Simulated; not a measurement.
# O_i in Al₂O₃: formation energy and charge states

An O interstitial, placed in a void with 8 neighbours (O_i) in Al₂O₃ (R3̄c), in a supercell of 80 atoms. The energies are PBEsol results of an electronic-structure code. Formation energies are given under Al-rich conditions. Each straight piece belongs to one charge state, whose charge is the slope; dots mark the transition levels.

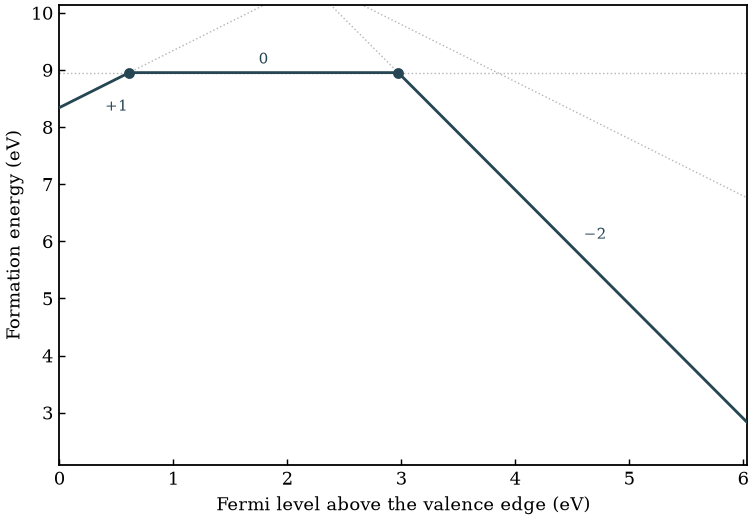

As the Fermi level rises through the gap, the lowest state goes +1 → 0 → −2. The transition levels are ε(+1/0) = 0.61 eV and ε(0/−2) = 2.97 eV above the valence edge. −1 is never the lowest state: the defect goes from 0 straight to −2, which is called negative-U behaviour.

Charge states from +1 to −2 were run. Only this site was run; in some charge states another one may be lower. Charged states carry corrections for the periodic images and the potential's zero, of up to 0.38 eV. PBEsol gives a gap of 6.04 eV, probably less than the measured one, and it can misplace deep levels by an eV or more. Compounds other than the host aren't considered in these limits.

Unless a measurement is named, the values are calculated.

Wall times in the study that this comes from, which may hold more runs than are used here, all on 4 threads of Intel Xeon Platinum 8259CL at 2.50GHz (Skylake/Cascade Lake), shared host:

| run | level | formula | atoms | charge | k-mesh | cutoff | runs | wall time |
| --- | --- | --- | --- | --- | --- | --- | --- | --- |
| relaxation of atoms | PBEsol | Al32O49 | 81 | -2 to 0 | 1×1×1 | 420 eV | 2 | 78 s to 2.8 min each |
| relaxation of atoms | PBEsol, spin-polarised | Al32O49 | 81 | -2 to +1 | 1×1×1 | 420 eV | 4 | 64 s to 3.3 min each |
| relaxation of atoms and bands | PBEsol | Al2O3 | 10 | 0 | 2×2×2 | 420 eV | 1 | 2.8 s |
| SCF, from a saved state | PBEsol | Al32O49 | 81 | -2 to 0 | 2×2×2 | 420 eV | 6 | 41 to 60 s each |
| SCF and fields at the nuclei, from a saved state | PBEsol, spin-polarised | Al32O49 | 81 | -2 to +1 | 2×2×2 | 420 eV | 4 | 1.7 to 1.9 min each |
| SCF and bands | PBEsol | Al2O3 | 10 | 0 | 4×4×4 | 420 eV | 1 | 3.2 s |
| place-levels (post-processing) | PBEsol | Al32O49 | 81 | 0 | – | – | 1 | 1 s |

Each time is that of one step. Some steps read the files of earlier runs, which need not all be listed here.
